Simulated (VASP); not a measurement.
# Band structure of P

P in the trigonal space group R3̄m, with a = 3.451 Å and c = 9.389 Å. The plot shows bands computed with LDA in VASP (13 × 13 × 13 k-points). Zero is the Fermi level.

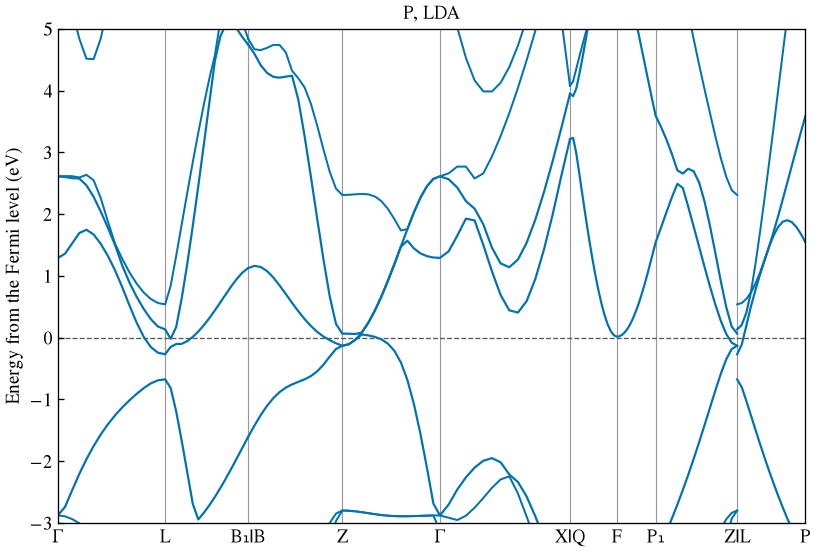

Three bands cross the Fermi level on these lines, so there is no gap. The lowest of them runs from −5.37 eV at F to 0.05 eV between Z and Γ (about 20 % of the way from Z). Another, higher up, runs from −0.27 eV at L to 3.23 eV between Q and F (about 7 % of the way from Q). Whether P takes this structure at room conditions isn't tested here.

The underlying crystal structure is not the ambient form of P, or its cell was measured under non-ambient conditions.

Cost of the run (VASP, SCF and bands, LDA, P, 2 atoms, k-mesh 13×13×13, cutoff 400 eV): 16 s of wall time on 2 MPI ranks of Intel Xeon Platinum 8559C (Emerald Rapids), shared host.
